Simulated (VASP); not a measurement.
# A VASP study of B2O3 (PBEsol + D3(BJ)): structure first, properties next, part 3 of 7

What structure does B2O3 take at this level, and what are its properties? The start is a cell from a database of measured crystal structures.

VASP 6.6.1; PBEsol with D3(BJ); plane waves and PAW (B, O).

So far, gap on the k-mesh (eV): step 2 (full relaxation (PBEsol + D3(BJ))) 6.39; step 3 (second relaxation) 6.39.

### Step 5. Bands along the symmetry lines (PBEsol + D3(BJ))

Levels along the symmetry lines show where the bands peak and cross; KPOINTS_OPT computes them in the converged potential.

INCAR

```
SYSTEM = B2O3
PREC = Accurate
ENCUT = 520
EDIFF = 1E-06
NELM = 100
ISMEAR = 0
SIGMA = 0.05
LREAL = .FALSE.
ALGO = Normal
GGA = PS
IVDW = 12
NBANDS = 70
LORBIT = 11
LWAVE = .FALSE.
LCHARG = .FALSE.
KPAR = 8
```

POSCAR

```
B2O3
1.0
    4.3255551145      0.0000000000      0.0000000000
   -2.1627775572      3.7460406146      0.0000000000
    0.0000000000      0.0000000000      8.1818694140
B O
6 9
Direct
    0.3963102903      0.2396948250      0.2261794203
    0.7603051750      0.1566154653      0.5595127536
    0.8433845347      0.6036897097      0.8928460870
    0.2396948250      0.3963102903      0.7738205797
    0.1566154653      0.7603051750      0.4404872464
    0.6036897097      0.8433845347      0.1071539130
    0.6009926312      0.1586110921      0.1257087708
    0.8413889079      0.4423815392      0.4590421041
    0.5576184608      0.3990073688      0.7923754375
    0.1586110921      0.6009926312      0.8742912292
    0.4423815392      0.8413889079      0.5409578959
    0.3990073688      0.5576184608      0.2076245625
    0.1504456449      0.0000000000      0.3333333333
    0.0000000000      0.1504456449      0.6666666667
    0.8495543551      0.8495543551      0.0000000000
```

KPOINTS

```
Automatic mesh
0
Gamma
6 6 3
0 0 0
```

KPOINTS_OPT

```
Line mode
12
Line-mode
Reciprocal
  0.00000000   0.00000000   0.00000000 GAMMA
  0.50000000   0.00000000   0.00000000 M

  0.50000000   0.00000000   0.00000000 M
  0.33333333   0.33333333   0.00000000 K

  0.33333333   0.33333333   0.00000000 K
  0.00000000   0.00000000   0.00000000 GAMMA

  0.00000000   0.00000000   0.00000000 GAMMA
  0.00000000   0.00000000   0.50000000 A

  0.00000000   0.00000000   0.50000000 A
  0.50000000   0.00000000   0.50000000 L

  0.50000000   0.00000000   0.50000000 L
  0.33333333   0.33333333   0.50000000 H

  0.33333333   0.33333333   0.50000000 H
  0.00000000   0.00000000   0.50000000 A

  0.50000000   0.00000000   0.50000000 L
  0.50000000   0.00000000   0.00000000 M

  0.33333333   0.33333333   0.00000000 K
  0.33333333   0.33333333   0.50000000 H
```

The projector-augmented-wave data sets are B and O (PBE family, release 64).

On the command line:

```bash
$ mpirun -np 8 vasp_std
```

Output:

```text
[... set-up lines as in an earlier step ...]
 entering main loop
       N       E                     dE             d eps       ncg     rms          rms(c)
DAV:   1     0.321929466904E+03    0.32193E+03   -0.38002E+04  2380   0.989E+02
DAV:   2    -0.115567124820E+03   -0.43750E+03   -0.42236E+03  2842   0.266E+02
DAV:   3    -0.134401453963E+03   -0.18834E+02   -0.18679E+02  2880   0.502E+01
DAV:   4    -0.134525790399E+03   -0.12434E+00   -0.12428E+00  2786   0.442E+00
DAV:   5    -0.134526577363E+03   -0.78696E-03   -0.78695E-03  2786   0.330E-01    0.207E+01
DAV:   6    -0.125578709669E+03    0.89479E+01   -0.17140E+01  2666   0.177E+01    0.789E+00
DAV:   7    -0.125281240264E+03    0.29747E+00   -0.72906E-01  2832   0.332E+00    0.475E+00
DAV:   8    -0.125172528441E+03    0.10871E+00   -0.31245E-01  2772   0.230E+00    0.617E-01
DAV:   9    -0.125164260876E+03    0.82676E-02   -0.19876E-02  2608   0.637E-01    0.208E-01
DAV:  10    -0.125164923833E+03   -0.66296E-03   -0.33713E-03  2694   0.203E-01    0.667E-02
DAV:  11    -0.125165077062E+03   -0.15323E-03   -0.18548E-04  2820   0.655E-02    0.174E-02
DAV:  12    -0.125165090802E+03   -0.13740E-04   -0.20787E-05  2656   0.173E-02    0.732E-03
DAV:  13    -0.125165095463E+03   -0.46610E-05   -0.51856E-06  2618   0.914E-03    0.152E-03
DAV:  14    -0.125165095619E+03   -0.15588E-06   -0.26915E-07  2056   0.292E-03
   1 F= -.12632720E+03 E0= -.12632720E+03  d E =-.620620E-16
 Start KPOINTS_OPT (optional k-point list driver)
k-point batch [1-17\108]
       N       E                     dE             ncg
DAV:   1    -0.950120586069E+03   -0.22814E+05     2380
DAV:   2    -0.796259704911E+04   -0.70125E+04     2838
DAV:   3    -0.827133565207E+04   -0.30874E+03     2888
DAV:   4    -0.827335464883E+04   -0.20190E+01     2816
DAV:   5    -0.827336686141E+04   -0.12213E-01     2728
DAV:   6    -0.827336696356E+04   -0.10215E-03     2856
DAV:   7    -0.827336696457E+04   -0.10030E-05     2334
DAV:   8    -0.827336696459E+04   -0.26281E-07     2176
[...]
k-point batch [103-108\108]
       N       E                     dE             ncg
DAV:   1     0.235616177830E+05   -0.13842E+05      840
DAV:   2     0.210735159235E+05   -0.24881E+04      998
DAV:   3     0.209658141417E+05   -0.10770E+03     1040
DAV:   4     0.209651142861E+05   -0.69986E+00      984
DAV:   5     0.209651102011E+05   -0.40850E-02      998
DAV:   6     0.209651101682E+05   -0.32906E-04     1008
DAV:   7     0.209651101679E+05   -0.30004E-06      832
```

Run time: 46 s. Hardware: 8 MPI ranks of Intel Xeon 6975P-C (Granite Rapids), shared host; peak memory 3.4 GiB; 6 min of CPU time.

From OUTCAR (step 5):

```text
   k-points           NKPTS =     17   k-points in BZ     NKDIM =     17   number of bands    NBANDS=     70

   NELECT =      72.0000    total number of electrons

 E-fermi :   0.6020

 k-point     1 :       0.0000    0.0000    0.0000
  band No.  band energies     occupation
    ...
     32      -0.4365      2.00000
     33      -0.2406      2.00000
     34      -0.2406      2.00000
     35       0.0619      2.00000
     36       0.0677      2.00000
     37       6.8444      0.00000
     38       7.0515      0.00000
     39       7.0515      0.00000
     40       7.8427      0.00000
     41      10.2059      0.00000
    ...

 Edisp (eV)   -1.16210

  Total       0.02701     0.02701    -0.05761     0.00000     0.00000     0.00000
  in kB       0.32636     0.32636    -0.69625     0.00000     0.00000     0.00000
  external pressure =       -0.01 kB  Pullay stress =        0.00 kB

 POSITION                                       TOTAL-FORCE (eV/Angst)
 -----------------------------------------------------------------------------------
      1.19586      0.89791      1.85057        -0.006045     -0.004384     -0.005614
      2.95002      0.58669      4.57786         0.006819     -0.003043     -0.005614
      2.34246      2.26145      7.30515        -0.000774      0.007427     -0.005614
      0.17968      1.48459      6.33130        -0.000774     -0.007427      0.005614
     -0.96692      2.84813      3.60401        -0.006045      0.004384      0.005614
      0.78724      3.15935      0.87672         0.006819      0.003043      0.005614
      2.25659      0.59416      1.02853        -0.000707      0.004379     -0.004466
      2.68270      1.65718      3.75582        -0.003439     -0.002801     -0.004466
      1.54905      1.49470      6.48311         0.004145     -0.001577     -0.004466
     -0.61373      2.25134      7.15334         0.004145      0.001577      0.004466
      0.09381      3.15188      4.42605        -0.000707     -0.004379      0.004466
      0.51992      2.08886      1.69876        -0.003439      0.002801      0.004466
      0.65076      0.00000      2.72729        -0.008925     -0.000000      0.000000
     -0.32538      0.56358      5.45458         0.004463     -0.007730      0.000000
      1.83740      3.18247      0.00000         0.004463      0.007730      0.000000
 -----------------------------------------------------------------------------------
    total drift:                               -0.000004     -0.000003      0.000002

  FREE ENERGIE OF THE ION-ELECTRON SYSTEM (eV)
  ---------------------------------------------------
  free  energy   TOTEN  =      -126.3271972745 eV

  energy  without entropy=     -126.3271972745  energy(sigma->0) =     -126.32719727

[... 8 parts as in an earlier step ...]

[... 8 further parts left out ...]
```

This step gave:

```yaml
bands: 70
fermi_energy: 0.602 eV
pressure: -0.001451 GPa
least_gap_on_mesh_and_path: 6.364 eV
least_direct_gap_on_mesh_and_path: 6.626 eV
valence_top_at_k: 0.2424, 0.2424, 0.5
conduction_bottom_at_k: 0, 0, 0.4545
least_direct_gap_at_k: 0.2727, 0, 0.5
```

The electronic bands at the labelled points (eV, zero at the valence-band top; v1 is the highest filled band, c1 the lowest empty one):

| point | v4 | v3 | v2 | v1 | c1 | c2 | c3 | c4 |
| --- | --- | --- | --- | --- | --- | --- | --- | --- |
| Γ | -0.56 | -0.56 | -0.26 | -0.25 | 6.52 | 6.73 | 6.73 | 7.52 |
| M | -0.25 | -0.23 | -0.13 | -0.06 | 6.77 | 7.86 | 8.28 | 8.76 |
| K | -0.37 | -0.14 | -0.14 | -0.13 | 7.32 | 7.32 | 8.56 | 8.77 |
| Γ | -0.56 | -0.56 | -0.26 | -0.25 | 6.52 | 6.73 | 6.73 | 7.52 |
| A | -0.52 | -0.52 | -0.27 | -0.27 | 6.37 | 6.37 | 7.25 | 8.51 |
| L | -0.24 | -0.15 | -0.07 | -0.04 | 6.70 | 7.91 | 8.52 | 8.58 |
| H | -0.42 | -0.37 | -0.08 | -0.08 | 7.00 | 8.01 | 8.01 | 9.22 |
| A | -0.52 | -0.52 | -0.27 | -0.27 | 6.37 | 6.37 | 7.25 | 8.51 |
| jump to L | -0.24 | -0.15 | -0.07 | -0.04 | 6.70 | 7.91 | 8.52 | 8.58 |
| M | -0.25 | -0.23 | -0.13 | -0.06 | 6.77 | 7.86 | 8.28 | 8.76 |
| jump to K | -0.37 | -0.14 | -0.14 | -0.13 | 7.32 | 7.32 | 8.56 | 8.77 |
| H | -0.42 | -0.37 | -0.08 | -0.08 | 7.00 | 8.01 | 8.01 | 9.22 |

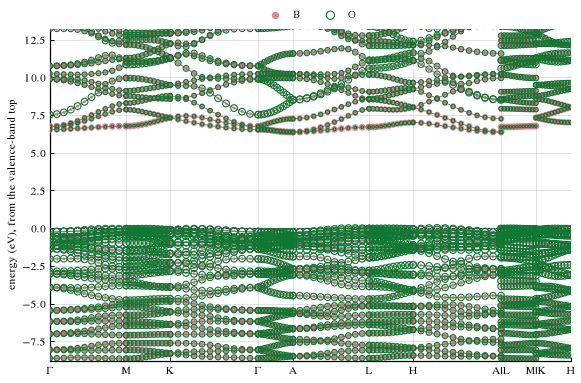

Electronic bands along the path; dots are coloured as in the legend, and their area grows with the weight.

The path lowers the gap by 0.03 eV against the mesh alone, so a band edge lies off the mesh.

On this path the gap is indirect, 6.36 eV, with the valence top between H and A and the conduction bottom between Γ and A. The least direct gap is 6.63 eV.

### Step 6. Total and projected DOS (PBEsol + D3(BJ))

Here the states are counted by energy and projected on the atoms. The mesh is finer than in the run before.

INCAR, as its differences from that of step 5:

```diff
@@ -5,3 +5,3 @@
 NELM = 100
-ISMEAR = 0
+ISMEAR = -5
 SIGMA = 0.05
@@ -16 +16,2 @@
 KPAR = 8
+NEDOS = 2001
```

POSCAR is that of step 5.

KPOINTS

```
Automatic mesh
0
Gamma
9 9 4
0 0 0
```

On the command line:

```bash
$ mpirun -np 8 vasp_std
```

Output:

```text
[... set-up lines as in an earlier step ...]
 entering main loop
       N       E                     dE             d eps       ncg     rms          rms(c)
DAV:   1     0.319888562779E+03    0.31989E+03   -0.37888E+04  6020   0.988E+02
DAV:   2    -0.115747081802E+03   -0.43564E+03   -0.42070E+03  7204   0.266E+02
DAV:   3    -0.134402148620E+03   -0.18655E+02   -0.18502E+02  7272   0.500E+01
DAV:   4    -0.134525674854E+03   -0.12353E+00   -0.12347E+00  7076   0.441E+00
DAV:   5    -0.134526462252E+03   -0.78740E-03   -0.78738E-03  7052   0.330E-01    0.207E+01
DAV:   6    -0.125578275585E+03    0.89482E+01   -0.17133E+01  6774   0.177E+01    0.789E+00
DAV:   7    -0.125281138435E+03    0.29714E+00   -0.73236E-01  7128   0.333E+00    0.475E+00
DAV:   8    -0.125172466184E+03    0.10867E+00   -0.31277E-01  7032   0.230E+00    0.619E-01
DAV:   9    -0.125164140314E+03    0.83259E-02   -0.19983E-02  6632   0.638E-01    0.208E-01
DAV:  10    -0.125164802896E+03   -0.66258E-03   -0.33829E-03  6856   0.204E-01    0.667E-02
DAV:  11    -0.125164956505E+03   -0.15361E-03   -0.18551E-04  7098   0.653E-02    0.174E-02
DAV:  12    -0.125164970429E+03   -0.13924E-04   -0.20930E-05  6666   0.173E-02    0.723E-03
DAV:  13    -0.125164974889E+03   -0.44597E-05   -0.50062E-06  6642   0.901E-03    0.151E-03
DAV:  14    -0.125164975042E+03   -0.15373E-06   -0.26762E-07  5250   0.288E-03
   1 F= -.12632708E+03 E0= -.12632708E+03  d E =0.000000E+00
```

The job ended after 26 s (8 MPI ranks; peak memory 3.5 GiB).

From OUTCAR (step 6):

```text
   k-points           NKPTS =     43   k-points in BZ     NKDIM =     43   number of bands    NBANDS=     70

   NELECT =      72.0000    total number of electrons

 E-fermi :   0.3314

 k-point     2 :       0.1111   -0.0000    0.0000
  band No.  band energies     occupation
    ...
     32      -0.3741      2.00000
     33      -0.3557      2.00000
     34      -0.2714      2.00000
     35       0.0840      2.00000
     36       0.0981      2.00000
     37       6.8834      0.00000
     38       7.1336      0.00000
     39       7.2083      0.00000
     40       8.0677      0.00000
     41      10.1008      0.00000
    ...

 Edisp (eV)   -1.16210

  Total       0.02783     0.02783    -0.05663     0.00000     0.00000     0.00000
  in kB       0.33628     0.33628    -0.68437     0.00000     0.00000     0.00000
  external pressure =       -0.00 kB  Pullay stress =        0.00 kB

 POSITION                                       TOTAL-FORCE (eV/Angst)
 -----------------------------------------------------------------------------------
      1.19586      0.89791      1.85057        -0.006045     -0.004370     -0.005625
      2.95002      0.58669      4.57786         0.006807     -0.003050     -0.005625
      2.34246      2.26145      7.30515        -0.000762      0.007420     -0.005625
      0.17968      1.48459      6.33130        -0.000762     -0.007420      0.005625
     -0.96692      2.84813      3.60401        -0.006045      0.004370      0.005625
      0.78724      3.15935      0.87672         0.006807      0.003050      0.005625
      2.25659      0.59416      1.02853        -0.000715      0.004377     -0.004459
      2.68270      1.65718      3.75582        -0.003433     -0.002807     -0.004459
      1.54905      1.49470      6.48311         0.004148     -0.001569     -0.004459
     -0.61373      2.25134      7.15334         0.004148      0.001569      0.004459
      0.09381      3.15188      4.42605        -0.000715     -0.004377      0.004459
      0.51992      2.08886      1.69876        -0.003433      0.002807      0.004459
      0.65076      0.00000      2.72729        -0.008924     -0.000000     -0.000000
     -0.32538      0.56358      5.45458         0.004462     -0.007728     -0.000000
      1.83740      3.18247      0.00000         0.004462      0.007728     -0.000000
 -----------------------------------------------------------------------------------
    total drift:                               -0.000004     -0.000003      0.000002

  FREE ENERGIE OF THE ION-ELECTRON SYSTEM (eV)
  ---------------------------------------------------
  free  energy   TOTEN  =      -126.3270766977 eV

  energy  without entropy=     -126.3270766977  energy(sigma->0) =     -126.32707670

[... 10 parts as in an earlier step ...]

[... 6 further parts left out ...]
```

This step gave:

| Item | Value |
| --- | --- |
| irreducible k-points | 43 |
| free energy (TOTEN) | -126.3271 eV |
| Fermi energy | 0.3314 eV |
| pressure | -3.94e-4 GPa |
| valence top at k | 0.3333, 0.1111, 0.5 |
| conduction bottom at k | 0, 0, 0.5 |
| least direct gap at k | 0.2222, 0, 0.5 |
| gap on the k-mesh | 6.372 eV |
| least direct gap on the k-mesh | 6.628 eV |

The density of states has structure finer than the step of the table below, so its rows give means over 2 eV, whole bins alone (the curve runs from -12.0 to 10.1 eV). Peaks (eV: height): total -6.2: 15.0, -0.6: 16.6, -0.4: 19.5, -0.1: 20.9; O p -6.2: 8.64, -0.9: 10.2, -0.4: 14.2, -0.1: 15.5; B p -7.7: 2.67, -6.2: 4.56, -5.8: 2.94, 6.7: 3.38; O s -3.1: 0.493, -2.7: 0.367, 9.3: 0.400, 9.8: 0.415; B s -8.5: 4.99, -8.2: 3.18, -7.7: 2.52, -7.0: 1.61.

States under -12.0 eV and over 10.1 eV are left out. Density of states against energy, zero at the valence-band top; means over each step; values in states/eV/cell:

| energy (eV) | total | O p | B p | O s | B s |
| --- | --- | --- | --- | --- | --- |
| -10 | 0 | 0 | 0 | 0 | 0 |
| -8 | 3.78 | 2.00 | 0.558 | 0.0565 | 0.949 |
| -6 | 5.12 | 2.95 | 1.47 | 0.0713 | 0.261 |
| -4 | 3.85 | 1.98 | 0.572 | 0.0804 | 0.0541 |
| -2 | 6.75 | 4.14 | 0.517 | 0.177 | 0.0890 |
| 0 | 7.56 | 5.46 | 0.213 | 0.0720 | 0.0450 |
| 2 | 0 | 0 | 0 | 0 | 0 |
| 4 | 0 | 0 | 0 | 0 | 0 |
| 6 | 1.16 | 0.121 | 0.570 | 0.0129 | 0.00589 |
| 8 | 2.76 | 0.489 | 1.01 | 0.0994 | 0.0326 |

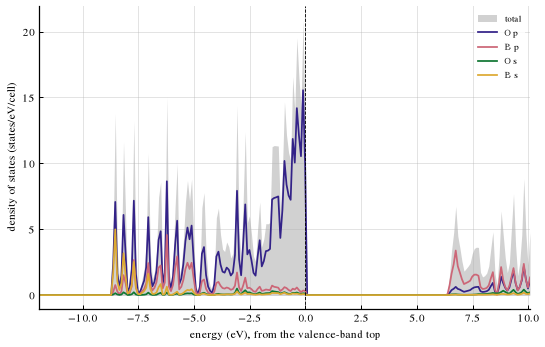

Density of states against energy.

The gap on this mesh is 6.37 eV. In the top eV of the valence band the largest shares in the PAW spheres are O p 72 %; in the lowest eV of the conduction band, B p 48 % and O p 11 %. The rest lies in smaller channels or between the spheres.

(Part 3 of 7 ends here.)

[Lines on the potential files, build, host, timing and source positions are cut from VASP's logs without a mark.]

[Logs are printed without paths, hosts, clocks, repeated set-up lines and the standing remarks that a program may print on its own settings, such as how far it seeks lower states.]

[Hosts, paths, dates, database ids (printed as entryN), source tags and the programs' standing remarks are cut or masked in the printed files.]

[A measured line is paired with the nearest computed mode of its activity, which favours agreement.]

[In band tables of VASP the shares of atoms and orbitals are scaled to a sum of 1 inside the atoms' spheres.]
